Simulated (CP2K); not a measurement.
# CH3Br (bromomethane) at PBE/DZVP-MOLOPT-SR-GTH (core potential)

Aim: the vertical ionisation energy of CH3Br (bromomethane) at PBE/DZVP-MOLOPT-SR-GTH (core potential), from 2 runs. 

The calculation is run with CP2K 2026.2.

3 further runs of the same task are left out: 2 that didn't finish, 1 set aside as unsound or not needed.

**What was measured.**

NIST CCCBDB quotes, for the gas: dipole moment 1.81 D.

The runs below are set against these values where they give the same quantity.

### Step 1. Starting point

CH3Br: 5 atoms, total charge 0, spin state singlet. SMILES: `CBr`. The coordinates come from a PBE0-D4/def2-TZVP relaxation.

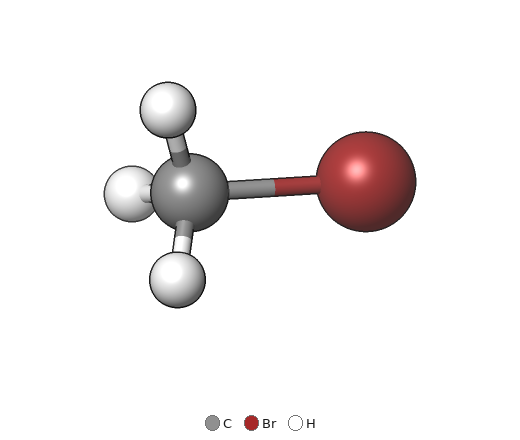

The structure, seen from a chosen angle (carbon grey, bromine red, hydrogen white).

### Step 2. The energy at PBE/DZVP-MOLOPT-SR-GTH (core potential)

Contents of molecule.xyz:

```xyz
5

C     -0.106300     0.123600     0.088400
Br     1.001100    -1.164400    -0.833200
H      0.516500     0.973700     0.351300
H     -0.506300    -0.354100     0.978000
H     -0.905000     0.421200    -0.584500
```

Contents of run.inp:

```
&GLOBAL
 PROJECT run
 RUN_TYPE ENERGY
 PRINT_LEVEL MEDIUM
&END GLOBAL

&FORCE_EVAL
 METHOD Quickstep
 &DFT
  BASIS_SET_FILE_NAME BASIS_MOLOPT
  POTENTIAL_FILE_NAME GTH_POTENTIALS
  CHARGE 0
  MULTIPLICITY 1
  &QS
   METHOD GPW
   EPS_DEFAULT 1.0E-10
  &END QS
  &MGRID
   CUTOFF 400
   REL_CUTOFF 50
   NGRIDS 4
  &END MGRID
  &POISSON
   PERIODIC NONE
   POISSON_SOLVER MULTIPOLE
  &END POISSON
  &SCF
   SCF_GUESS ATOMIC
   EPS_SCF 1.0E-06
   MAX_SCF 40
   &OT ON
    MINIMIZER DIIS
    PRECONDITIONER FULL_SINGLE_INVERSE
   &END OT
   &OUTER_SCF
    EPS_SCF 1.0E-06
    MAX_SCF 5
   &END OUTER_SCF
  &END SCF
  &XC
   &XC_FUNCTIONAL PBE
   &END XC_FUNCTIONAL
  &END XC
  &PRINT
   &MOMENTS
    PERIODIC F
    REFERENCE COM
    MAX_MOMENT 1
   &END MOMENTS
   &MO_CUBES
    NLUMO 3
    NHOMO -1
    WRITE_CUBE F
   &END MO_CUBES
   &HIRSHFELD OFF
   &END HIRSHFELD
  &END PRINT
 &END DFT
 &SUBSYS
  &CELL
   ABC [angstrom] 8.9 9.1 8.8
   PERIODIC NONE
  &END CELL
  &TOPOLOGY
   COORD_FILE_NAME molecule.xyz
   COORD_FILE_FORMAT XYZ
   &CENTER_COORDINATES
   &END CENTER_COORDINATES
  &END TOPOLOGY
  &KIND C
   BASIS_SET DZVP-MOLOPT-SR-GTH-q4
   POTENTIAL GTH-PBE-q4
  &END KIND
  &KIND Br
   BASIS_SET DZVP-MOLOPT-SR-GTH-q7
   POTENTIAL GTH-PBE-q7
  &END KIND
  &KIND H
   BASIS_SET DZVP-MOLOPT-SR-GTH-q1
   POTENTIAL GTH-PBE-q1
  &END KIND
 &END SUBSYS
&END FORCE_EVAL
```

Started as:

```bash
$ OMP_NUM_THREADS=1 cp2k.psmp -i run.inp -o run.out
```

The log of the run, shortened:

```text
CP2K| version string:                                       CP2K version 2026.2
[...]
 GLOBAL| Method name                                                        CP2K
[...]
 GLOBAL| Run type                                                         ENERGY
[...]
 DFT| Spin restricted Kohn-Sham (RKS) calculation                            RKS
 DFT| Multiplicity                                                             1
[...]
 DFT| Charge                                                                   0
[...]
 FUNCTIONAL| PBE:
 QS| Method:                                                                 GPW
[...]
 QS| Density cutoff [a.u.]:                                                200.0
[...]
 QS| Relative density cutoff [a.u.]:                                        25.0
[...]
                             - Atoms:                                          5
[...]
                             - Spherical basis functions:                     41
[...]
 Number of electrons:                                                         14
[...]
     1 OT DIIS     0.80E-01    0.8     0.19105859       -20.3795624373 -2.04E+01
[...]
    19 OT DIIS     0.80E-01    0.8     0.00000072       -20.8833118493 -6.44E-11
  *** SCF run converged in    19 steps ***
[...]
  Overlap energy of the core charge distribution:               0.00000105555462
  Self energy of the core charge distribution:                -45.21171939721344
  Core Hamiltonian energy:                                     11.87276668720936
  Hartree energy:                                              17.87149410359865
  Exchange-correlation energy:                                 -5.41585429843627
  Total energy:                                               -20.88331184928708
[...]
                     Mulliken Population Analysis
 #  Atom  Element  Kind  Atomic population                           Net charge
       1     C        1          4.248038                             -0.248038
       2     Br       2          7.068118                             -0.068118
       3     H        3          0.894625                              0.105375
       4     H        3          0.894512                              0.105488
       5     H        3          0.894707                              0.105293
 # Total charge                             14.000000                 -0.000000
[...]
  Dipole moment [Debye]
    X= -0.9776164E+00 Y=  0.1135082E+01 Z=  0.8151959E+00  Total=      1.7054877
[...]
 HOMO - LUMO gap [eV] :    5.806363
 ENERGY| Total FORCE_EVAL ( QS ) energy [hartree]            -20.883311849287082
[...]
```

Run time: 17 s. Hardware: 1 thread of Arm Neoverse V1, shared host; peak memory 0.61 GiB.

### Step 3. The doublet cation, same level

molecule.xyz is that of step 2.

Contents of mol.inp:

```
&GLOBAL
    PROJECT mol
    RUN_TYPE ENERGY
    PRINT_LEVEL MEDIUM
&END GLOBAL
&FORCE_EVAL
    METHOD Quickstep
    &DFT
        BASIS_SET_FILE_NAME BASIS_MOLOPT
        POTENTIAL_FILE_NAME GTH_POTENTIALS
        CHARGE 1
        MULTIPLICITY 2
        UKS T
        &QS
            METHOD GPW
            EPS_DEFAULT 1.0E-10
        &END QS
        &MGRID
            CUTOFF 400
            REL_CUTOFF 50
            NGRIDS 4
        &END MGRID
        &POISSON
            PERIODIC NONE
            POISSON_SOLVER MULTIPOLE
        &END POISSON
        &SCF
            SCF_GUESS ATOMIC
            EPS_SCF 1.0E-06
            MAX_SCF 30
            &OT
                MINIMIZER CG
                PRECONDITIONER FULL_ALL
            &END OT
            &OUTER_SCF
                EPS_SCF 1.0E-06
                MAX_SCF 5
            &END OUTER_SCF
        &END SCF
        &XC
            &XC_FUNCTIONAL PBE
            &END XC_FUNCTIONAL
        &END XC
        &PRINT
            &MOMENTS
                PERIODIC F
                REFERENCE COM
                MAX_MOMENT 1
            &END MOMENTS
            &MO_CUBES
                NLUMO 1
                NHOMO -1
                WRITE_CUBE F
            &END MO_CUBES
            &HIRSHFELD OFF
            &END HIRSHFELD
        &END PRINT
    &END DFT
    &SUBSYS
        &CELL
            ABC 8.9 9.1 8.8
            PERIODIC NONE
        &END CELL
        &TOPOLOGY
            COORD_FILE_NAME molecule.xyz
            COORD_FILE_FORMAT XYZ
            &CENTER_COORDINATES
            &END CENTER_COORDINATES
        &END TOPOLOGY
        &KIND C
            BASIS_SET DZVP-MOLOPT-SR-GTH-q4
            POTENTIAL GTH-PBE-q4
        &END KIND
        &KIND Br
            BASIS_SET DZVP-MOLOPT-SR-GTH-q7
            POTENTIAL GTH-PBE-q7
        &END KIND
        &KIND H
            BASIS_SET DZVP-MOLOPT-SR-GTH-q1
            POTENTIAL GTH-PBE-q1
        &END KIND
    &END SUBSYS
&END FORCE_EVAL
```

Started as:

```bash
$ OMP_NUM_THREADS=1 cp2k.psmp -i mol.inp > mol.out 2>&1
```

The log of the run, shortened:

```text
CP2K| version string:                                       CP2K version 2026.2
[...]
 GLOBAL| Method name                                                        CP2K
[...]
 GLOBAL| Run type                                                         ENERGY
[...]
 DFT| Spin unrestricted (spin-polarized) Kohn-Sham calculation               UKS
 DFT| Multiplicity                                                             2
[...]
 DFT| Charge                                                                   1
[...]
 FUNCTIONAL| PBE:
 QS| Method:                                                                 GPW
[...]
 QS| Density cutoff [a.u.]:                                                200.0
[...]
 QS| Relative density cutoff [a.u.]:                                        25.0
[...]
                             - Atoms:                                          5
[...]
                             - Spherical basis functions:                     41
[...]
 Number of electrons:                                                          7
[...]
     1 OT CG       0.15E+00    1.3     0.09670387       -19.9377343150 -1.99E+01
[...]
     2 OT CG       0.18E+00    1.4     0.00000088       -20.5009060681 -3.82E-10
  *** SCF run converged in     2 steps ***
[...]
  Overlap energy of the core charge distribution:               0.00000105555462
  Self energy of the core charge distribution:                -45.21171939721344
  Core Hamiltonian energy:                                     11.53332199796731
  Hartree energy:                                              18.27276499622781
  Exchange-correlation energy:                                 -5.09527472066217
  Total energy:                                               -20.50090606812586
[...]
  Dipole moment [Debye]
    X= -0.1658579E+01 Y=  0.1878050E+01 Z=  0.1438703E+01  Total=      2.8892596
[...]
 HOMO - LUMO gap [eV] :    0.162185
 ENERGY| Total FORCE_EVAL ( QS ) energy [hartree]            -20.500906068125865
[...]
```

Wall time 2.2 min (1 thread of Arm Neoverse V1, shared host); peak memory 0.77 GiB.

### Step 4. What came out

At PBE/DZVP-MOLOPT-SR-GTH (core potential):

| quantity | value |
| --- | --- |
| singlet CH3Br: total energy | -20.88331 Eh |
| singlet CH3Br: dipole moment | 1.71 D |
| singlet CH3Br: HOMO energy | -6.49 eV |
| singlet CH3Br: LUMO energy | -0.68 eV |
| singlet CH3Br: HOMO–LUMO gap | 5.81 eV |
| doublet cation: total energy | -20.50091 Eh |
| doublet cation: HOMO energy (highest over α and β) | -14.38 eV |
| doublet cation: LUMO energy (lowest over α and β) | -14.22 eV |
| doublet cation: ⟨S²⟩ | 0.752 |
| vertical ionisation energy (to the doublet cation) | 10.406 eV |

In words: Removing an electron at fixed nuclei costs 10.41 eV (240 kcal/mol). −ε(HOMO) before ionisation, 6.49 eV, is 3.92 eV below this ionisation energy. At PBE/DZVP-MOLOPT-SR-GTH: Experiment gives 1.81 D for the dipole moment (NIST CCCBDB), so the computed value is 0.10 D (6 %) too low.
